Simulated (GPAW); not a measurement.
Consider TlF (P4/nmm).

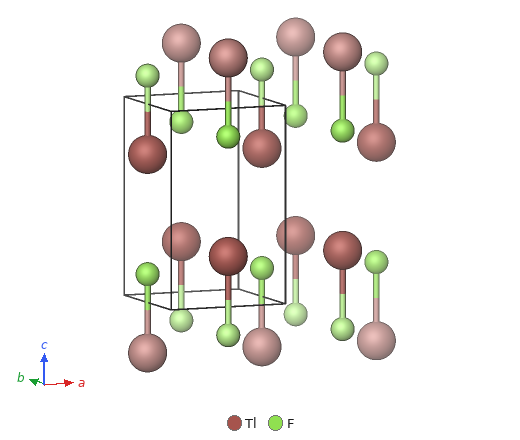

The structure (thallium brown, fluorine green). 2×1×1 cells are drawn. Some periodic images of atoms are drawn too.

```cif
data_structure
_symmetry_space_group_name_H-M 'P 1'
_symmetry_Int_Tables_number 1
_cell_length_a 3.7828
_cell_length_b 3.7828
_cell_length_c 6.1231
_cell_angle_alpha 90.000
_cell_angle_beta 90.000
_cell_angle_gamma 90.000
_cell_volume 87.62
loop_
_atom_site_label
_atom_site_type_symbol
_atom_site_fract_x
_atom_site_fract_y
_atom_site_fract_z
_atom_site_occupancy
Tl1 Tl 0.00000 0.50000 0.74610 1
Tl2 Tl 0.50000 0.00000 0.25390 1
F3 F 0.00000 0.50000 0.14260 1
F4 F 0.50000 0.00000 0.85740 1
```

Absorber: atom 3, with 1 Tl at 2.43 Å and 4 Tl at 2.76 Å (5-fold, site symmetry 4mm). Method: GPAW, LDA, full core hole (charged cell), 16-atom cell with 7.6 Å between holes, 3×3×3 k points, dipole transitions, Gaussian full width 0.9 eV up to 4 eV, rising linearly to 3.5 eV at 25 eV, without spin-orbit coupling.

Predict the near-edge structure at the F K edge.

Main maxima up to 24 eV above the zero (height): 1.5 eV (1.38), 3.6 eV (1.96), 9.3 eV (0.88), 16.1 eV (1.61) and 20.4 eV (1.27). A K edge sees empty p states on the absorber. The total-energy difference plus the lowest empty eigenvalue puts the zero at 687.31 eV. One term is added: -9.89 eV, since the hole is spin-paired here and a spin-polarised one costs that much less in the free atom (computed apart). The photon energy is then 677.42 eV. The functional and the charged cell's background leave an error in such absolute values: in the free atom LDA prices this hole 4.7 eV below PBE (computed apart), and PBE is itself good to a few eV.

The F K spectrum (energy from the lowest empty level; intensity scaled to a mean of 1 over the first 20 eV; polarised curves are means over the symmetry-equivalent atoms):

| E (eV) | isotropic | ε ⊥ c | ε ∥ c |
| --- | --- | --- | --- |
| -2.0 | 0.00 | 0.00 | 0.00 |
| -0.5 | 0.01 | 0.01 | 0.01 |
| 1.0 | 1.04 | 1.03 | 1.08 |
| 2.5 | 0.76 | 0.68 | 0.91 |
| 4.0 | 1.56 | 1.49 | 1.71 |
| 5.5 | 0.72 | 0.70 | 0.77 |
| 7.0 | 0.23 | 0.26 | 0.17 |
| 8.5 | 0.66 | 0.59 | 0.81 |
| 10.0 | 0.81 | 0.55 | 1.34 |
| 11.5 | 0.75 | 0.66 | 0.92 |
| 13.0 | 0.98 | 1.12 | 0.70 |
| 14.5 | 1.28 | 1.57 | 0.70 |
| 16.0 | 1.60 | 1.98 | 0.85 |
| 17.5 | 1.37 | 1.56 | 0.98 |
| 19.0 | 1.20 | 1.19 | 1.22 |
| 20.5 | 1.27 | 1.11 | 1.61 |
| 22.0 | 1.12 | 0.91 | 1.55 |
| 23.5 | 0.98 | 0.85 | 1.26 |
| 25.0 | 1.03 | 0.96 | 1.16 |
| 26.5 | 1.05 | 0.99 | 1.17 |
| 28.0 | 1.08 | 0.97 | 1.29 |
| 29.5 | 1.07 | 0.95 | 1.31 |
| 31.0 | 0.97 | 0.91 | 1.08 |

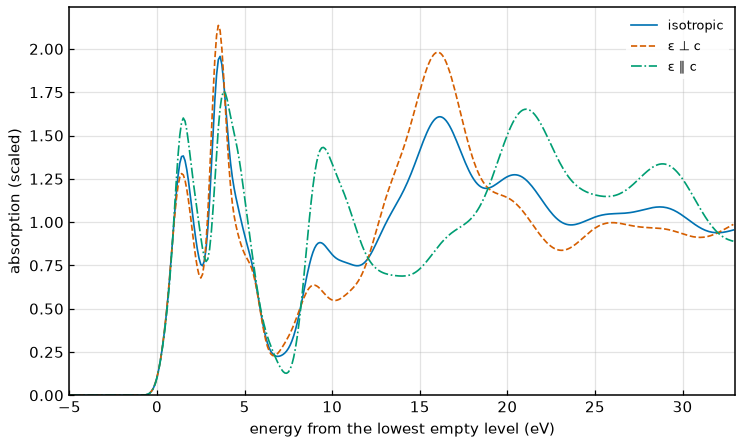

The F K edge.

The mesh is coarse (0.34 Å⁻¹ between points), so small maxima may be mesh ripples. Lifetime broadening is put in by hand, and intensities beyond about 20 eV depend on it and on the partial waves. The structure is a published determination, not relaxed.

Wall times of the underlying runs (GPAW, LDA, TlF, cutoff 500 eV), all on 4 MPI ranks of Arm Neoverse V2, shared host:

| run | atoms | k-mesh | spectrum's k-mesh | empty bands | core hole | wall time |
| --- | --- | --- | --- | --- | --- | --- |
| SCF | 4 | 7×7×4 | – | – | – | 8.6 s |
| core-level spectrum | 16 | 3×3×3 | 3×3×3 | 211 | FCH | 5.9 min |

[Banner, clock and machine lines of the logs are left out without a mark of their own.]

[Logs are printed without paths, hosts, clocks, repeated set-up lines and the standing remarks that a program may print on its own settings, such as how far it seeks lower states.]

[Hosts, paths, dates, database ids (printed as entryN), source tags and the programs' standing remarks are cut or masked in the printed files.]

[Lists of maxima count a maximum above −3 eV only where it reaches 4 % of the highest in the window and stands out from its surroundings by 2 % of it (1.5 % where it reaches 55 %); shoulders and weaker maxima are passed over, and of the rest the first, up to two pre-edge ones and the few strongest are named.]
